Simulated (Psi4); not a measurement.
# H2 (hydrogen) at HF/aug-cc-pVTZ

Aim: the vertical electron affinity of H2 (hydrogen) at HF/aug-cc-pVTZ, from 2 runs. 

The calculation is run with Psi4 1.11.

9 further runs of the same task are left out: 7 that didn't finish, 2 set aside as unsound or not needed.

**What is known from experiment.**

H₂ is two protons held by a single σ bond made of one electron pair, and its light nuclei make zero-point motion and isotopic mass matter in almost every measured energy. Coulomb explosion imaging of a supersonic jet gives an equilibrium distance of 1.34 a.u., from a Morse fit to the measured potential [9]. This is unusually short against the accepted value of about 1.4 a.u. and is a poor test of a calculated bond length.

The strength of the bond has been measured very precisely in D₂. Laser spectroscopy of a supersonic beam gives an adiabatic ionization energy of 124745.39374 ± 0.00003 cm⁻¹ between rovibrational ground levels, and a thermochemical cycle then gives D₀ = 36748.36228 ± 0.00003 cm⁻¹ for the centroid of the N = 0 level [5]. The static well depth of D₂ is greater than D₀ by the zero-point energy, roughly 0.19 eV. The static adiabatic ionization energy lies above the measured one by roughly 0.09 eV, because the ion is more weakly bound and has less zero-point energy.

Rotation of H₂ appears in the Raman spectrum of para-enriched gas at about 3 bar and room temperature, with lines at 355 (J = 0→2), 586 (1→3), 812 (2→4) and 1032 cm⁻¹ (3→5) [6]. High in the ground-state well, the v = 11 levels of H₂ with J = 1, 3, 4 and 5 lie at 32937.7554 ± 0.0016, 33186.4791 ± 0.0016, 33380.1025 ± 0.0033 and 33615.5371 ± 0.0018 cm⁻¹ above v = 0, J = 0; they were extracted from two-photon EF–X transitions using known EF level energies [7]. They test the anharmonic part of the potential, not a harmonic frequency.

Electronic excitation weakens the bond. In VUV absorption of D₂, the B state has its v = 0 and v = 1 levels (J = 0) at 90633.47 and 91575.79 cm⁻¹ above the ground level, each ± 0.03 cm⁻¹ [4], a much smaller vibrational spacing than in the ground state. The C ¹Πᵤ⁻ level with v = 0, J = 1 lies at 99424.672 ± 0.006 cm⁻¹, an earlier laser value quoted in [4]. The Q(1) line of the D–X (0,0) band of D₂ is at 113162.66 ± 0.06 cm⁻¹ [8].

Electron energy loss shows broader envelopes. Fits averaged over beam energies of 14–25 keV put the main excitation peak at 12.67 ± 0.02 eV in H₂ and 12.80 ± 0.04 eV in D₂, for gas at about 30 K [2]. A fit with three excitation peaks at 18.6 keV, on gas with 96 % D₂, gives 11.793 ± 0.020, 12.730 ± 0.005 and 14.875 ± 0.011 eV [3]. The two D₂ values near 12.8 eV are not the same quantity: the first is the only excitation peak in its fit, the second is one of three.

The closed shell interacts only weakly with rare gases. At room temperature, the second virial coefficient of the deuteron shielding of dilute D₂, after subtraction of an estimated bulk susceptibility term, is −0.55 ± 0.20 in He, 0.27 ± 0.09 in Ne and −3.78 ± 0.62 ppm mL/mol in Ar [1]. The Ne value is a small difference of two large terms and is opposite in sign to the calculated −0.38 ppm mL/mol, so its sign is not secure.

Sources

[1] "Weak intermolecular interactions in gas-phase NMR" (2011, arXiv:1107.5261)
[2] "Electron scattering on hydrogen and deuterium molecules at 14-25 keV by the "Troitsk nu-mass" experiment" (2016, arXiv:1603.04243)
[3] "Precision measurement of the electron energy-loss function in tritium and deuterium gas for the KATRIN experiment" (2021, arXiv:2105.06930)
[4] "VUV Fourier-transform absorption study of the Lyman and Werner bands in D2" (2012, arXiv:1204.3024)
[5] "Improved Ionization and Dissociation Energies of the Deuterium Molecule" (2022, arXiv:2202.00532)
[6] "Reconversion of Parahydrogen Gas in Surfactant-Coated Glass NMR Tubes" (2023, doi:10.3390/molecules28052329)
[7] "Precision measurements and test of molecular theory in highly excited vibrational states of H2 (v = 11)" (2016, doi:10.1007/s00340-016-6570-1)
[8] "VUV Spectroscopic Study of the D^1\Pi State of Molecular Deuterium" (2013, arXiv:1301.0415)
[9] "Determination of the He-He, Ne-Ne, Ar-Ar, and H$_{2}$ interaction potential by wave function imaging" (2018, arXiv:1802.02787)

This is context; the session makes no direct comparison.

### Step 1. The molecule

H2: 2 atoms, total charge 0, spin state singlet. As SMILES, `[H][H]`. The coordinates come from a PBE0-D4/def2-TZVP relaxation.

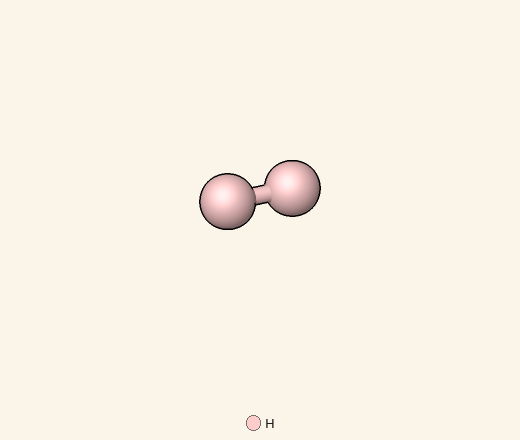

The structure, seen from a chosen angle (hydrogen pink).

### Step 2. Energy and forces at HF/aug-cc-pVTZ

The input, run.py:

```python
import psi4

psi4.set_memory(1600000000)
psi4.set_num_threads(1)
psi4.core.set_output_file('output.dat', False)

mol = psi4.geometry("""
0 1
H      0.60338955    -0.18746083     0.31274967
H     -0.60338955     0.18746083    -0.31274967
units bohr
symmetry c1
""")

psi4.set_options({
    'basis': 'aug-cc-pVTZ',
    'puream': True,
    'e_convergence': 1e-09,
    'd_convergence': 1e-08,
    'scf_type': 'pk',
})

E = psi4.gradient('hf')
print('gradient / Eh bohr^-1')
print(E.np.round(6))
```

Started as:

```bash
$ python run.py
```

output.dat, shortened:

```text
[...]
  Running in c1 symmetry.
[...]
  Nuclear repulsion =    0.709214244738328
[...]
  Multiplicity = 1
[...]
  Nalpha       = 1
  Nbeta        = 1
[...]
    Number of basis functions: 46
[...]
   @RHF iter   1:    -1.12964525828946   -2.92338e-01   1.02464e-03 ADIIS/DIIS
[...]
   @RHF iter   6:    -1.13296013665916   -1.11284e-11   5.96963e-09 DIIS
[...]
    Orbital Energies [Eh]
    ---------------------
    Doubly Occupied:
       1A     -0.592775
    Virtual:
       2A      0.052494     3A      0.053164     4A      0.189773
       5A      0.208736     6A      0.208736     7A      0.284706
       8A      0.297411     9A      0.297411    10A      0.417878
      11A      0.419407    12A      0.738431    13A      0.790996
      14A      0.790996    15A      0.883650    16A      0.883650
      17A      0.902369    18A      0.930869    19A      0.930869
      20A      1.044898    21A      1.047624    22A      1.047624
      23A      1.066667    24A      1.066667    25A      1.522964
[...]
  @RHF Final Energy:    -1.13296013665916
   => Energetics <=
    Nuclear Repulsion Energy =              0.7092142447383283
    One-Electron Energy =                  -2.4987993764536416
    Two-Electron Energy =                   0.6566249950561529
    Total Energy =                         -1.1329601366591604
[...]
 Multipole Moments:
 ------------------------------------------------------------------------------------
     Multipole            Electronic (a.u.)      Nuclear  (a.u.)        Total (a.u.)
 ------------------------------------------------------------------------------------
 L = 1.  Multiply by 2.5417464519 to convert [e a0] to [Debye]
 Dipole X            :         -0.0000000            0.0000000           -0.0000000
 Dipole Y            :         -0.0000000            0.0000000           -0.0000000
 Dipole Z            :          0.0000000            0.0000000            0.0000000
 Magnitude           :                                                    0.0000000
[...]
  -Total Gradient:
     Atom            X                  Y                   Z
    ------   -----------------  -----------------  -----------------
       1        0.008548661759    -0.000000000000    -0.000000000000
       2       -0.008548661759     0.000000000000     0.000000000000
[...]
```

Standard output:

```text
gradient / Eh bohr^-1
[[ 0.008549 -0.       -0.      ]
 [-0.008549  0.        0.      ]]
```

Run time: 0.86 s. Hardware: 1 thread of AMD EPYC 9R45 (Zen 5), shared host; peak memory 0.19 GiB.

### Step 3. The doublet anion at the same level

The input, job.dat:

```
memory 1600 MB

molecule {
  -1 2
  H      0.60338955    -0.18746083     0.31274967
  H     -0.60338955     0.18746083    -0.31274967
  units bohr
  symmetry c1
  no_reorient
  no_com
}

set {
  basis aug-cc-pVTZ
  reference uhf
  puream true
  e_convergence 1e-09
  d_convergence 1e-08
  scf_type pk
  maxiter 100
}

result, w = gradient("scf", return_wfn=True)
oeprop(w, "LOWDIN_CHARGES", "DIPOLE", "QUADRUPOLE", title="SCF")
```

Started as:

```bash
$ psi4 -i job.dat -o job.out -n 1
```

job.out, shortened:

```text
[...]
  Running in c1 symmetry.
[...]
  Nuclear repulsion =    0.709214244738328
[...]
  Multiplicity = 2
[...]
  Nalpha       = 2
  Nbeta        = 1
[...]
    Number of basis functions: 46
[...]
   @UHF iter   1:    -1.06788159377740   -2.30574e-01   1.26486e-03 DIIS/ADIIS
[...]
   @UHF iter   9:    -1.08060815222390   -5.68656e-12   2.84294e-09 DIIS
[...]
   @S^2 Observed:                7.502898588E-01
[...]
  @UHF Final Energy:    -1.08060815222390
   => Energetics <=
    Nuclear Repulsion Energy =              0.7092142447383281
    One-Electron Energy =                  -2.7619779898696404
    Two-Electron Energy =                   0.9721555929074154
    Total Energy =                         -1.0806081522238968
  UHF NO Occupations:
  HONO-1 :    1  A 1.9998551
  HONO-0 :    2  A 1.0000000
[...]
  -Total Gradient:
     Atom            X                  Y                   Z
    ------   -----------------  -----------------  -----------------
       1        0.001041799066    -0.000323665728     0.000539986671
       2       -0.001041799067     0.000323665728    -0.000539986671
[...]
 Multipole Moments:
 ------------------------------------------------------------------------------------
     Multipole            Electronic (a.u.)      Nuclear  (a.u.)        Total (a.u.)
 ------------------------------------------------------------------------------------
 L = 1.  Multiply by 2.5417464519 to convert [e a0] to [Debye]
 Dipole X            :          0.0000000            0.0000000            0.0000000
 Dipole Y            :         -0.0000000            0.0000000           -0.0000000
 Dipole Z            :          0.0000000            0.0000000            0.0000000
 Magnitude           :                                                    0.0000000
 L = 2.  Multiply by 1.3450342976 to convert [e a0^2] to [Debye ang]
 Quadrupole XX       :        -28.7232748            0.7281579          -27.9951169
 Quadrupole XY       :          4.9459285           -0.2262238            4.7197047
[...]
```

Wall time 0.86 s (1 thread of AMD EPYC 9R45 (Zen 5), shared host); peak memory 0.19 GiB.

### Step 4. Outcome

At HF/aug-cc-pVTZ:

| quantity | value |
| --- | --- |
| singlet H2: total energy | -1.13296 Eh |
| singlet H2: dipole moment | 0.00 D |
| singlet H2: HOMO energy | -16.13 eV |
| singlet H2: LUMO energy | 1.43 eV |
| singlet H2: HOMO–LUMO gap | 17.56 eV |
| singlet H2: largest force on an atom | 0.440 eV/Å |
| doublet anion: total energy | -1.08061 Eh |
| doublet anion: HOMO energy (highest over α and β) | 1.42 eV |
| doublet anion: LUMO energy (lowest over α and β) | 4.26 eV |
| doublet anion: ⟨S²⟩ | 0.750 |
| doublet anion: largest force on an atom | 0.063 eV/Å |
| vertical electron affinity (to the doublet anion) | -1.425 eV |

**Reading.** The anion lies 1.42 eV (137 kJ/mol) above the neutral: the electron isn't bound at this level, and such a value depends on the basis. Hartree–Fock misses the correlation that binds many anions. The largest force (singlet H2) is 0.44 eV/Å: the shape isn't a stationary point for this species at this level. The HOMO (doublet anion) lies at positive energy, 1.42 eV: the electron is unbound at this level or held by a compact basis; values depend on the basis.
